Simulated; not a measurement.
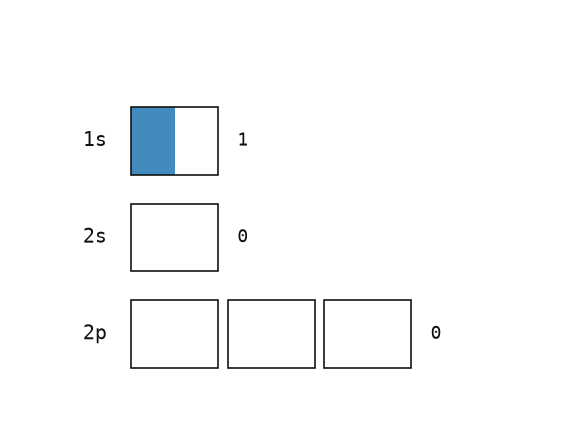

Figure 1. The outer shells as the input fills them: a box for each of the 2l + 1 orbitals, shaded by the share of the shell that is filled, with the electron count at the right.

## Atomic calculation, with input and output: N⁶⁺

System: the N⁶⁺ ion in the configuration 1s1.
Method: Dirac Kohn-Sham, PBEsol, spin-unpolarised, spherical densities, point nucleus (the in-house radial solver).

Input:
```
Z 7
configuration 1s1 2s0 2p0
relativity Dirac
functional pbe_sol,pbe_sol
spin unpolarised
j_filling energy
nucleus point
c 137.035999084
```

Energies in input and log are in hartree, lengths in bohr.

Hardware: 1 CPU thread, shared host.

The run was one of a batch that the task file lists, launched with:
```bash
python <driver script> task.json out
```

Output:
```
1s1/2   1   1.0000         -22.34917015
2s1/2   1   0.0000          -5.05393579
2p1/2   1   0.0000          -4.91404013
2p3/2   1   0.0000          -4.91082435
Etot -24.03781793049462
Ekin 24.047172329502256
Encl -48.55930179103851
Eh 2.161303248587486
Exc -1.686991717545856
err 6.175290237382324e-10
it 12
```

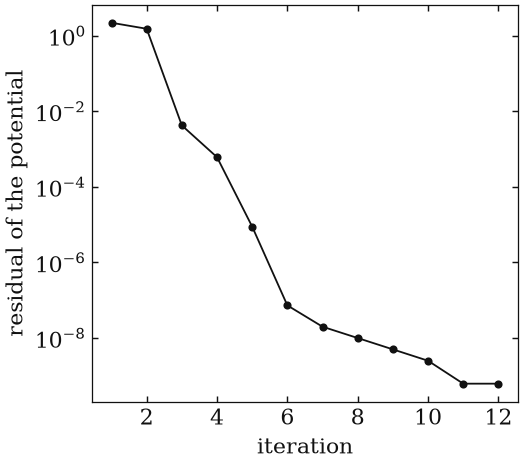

Figure 2. Convergence: residual of the potential against the iteration. The residual falls almost steadily, with no more than small rises or pauses. It goes from 2.2 to 6.2×10⁻¹⁰ in 12 steps.

Orbitals:

```csv
orbital,occupation,energy (eV),⟨r⟩ (bohr),outer maximum (bohr)
1s,1,−608.152,0.2172,0.144
```

Slater integrals of the outer shells (hartree):

```csv
integral,value
"F0(1s1/2,1s1/2)",4.3226
```

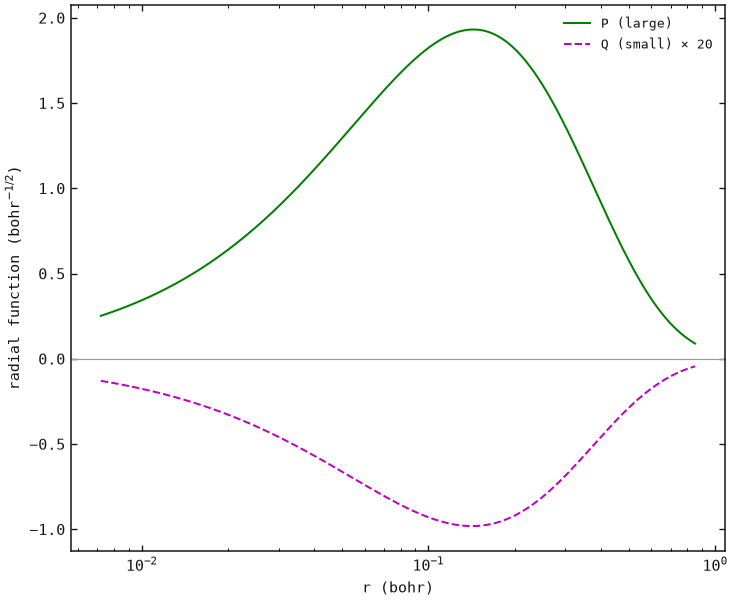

Figure 3. The large and small radial components of one occupied spinor. It is 1s1/2. The spinor has κ = −1: the large component has l = 0 and 0 radial nodes, the small one has l = 1. The small component carries 0.064 % of the norm; ⟨r⟩ = 0.217 bohr and the eigenvalue is −608.2 eV. The nodes of P give n − l − 1 and its extent picks the shell; Q has as many nodes as P for κ < 0 and one more for κ > 0.

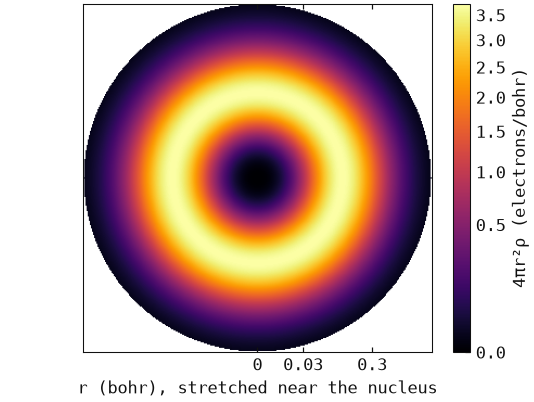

Figure 4. The radial density 4πr²ρ as a disc about the nucleus, with the radius drawn as r to the power 0.4. There is one bright ring, at r = 0.143 bohr.

Key numbers:

```tsv
quantity	value
outcome	converged
total energy	−24.037818 hartree
kinetic energy	24.047172 hartree
electron–nucleus energy	−48.559302 hartree
Hartree energy	2.161303 hartree
exchange–correlation energy	−1.686992 hartree
radius at density 0.001 e/bohr³	0.84 bohr
SCF iterations	12
```

The run behind this took 0.03 s on one thread (processor not recorded).
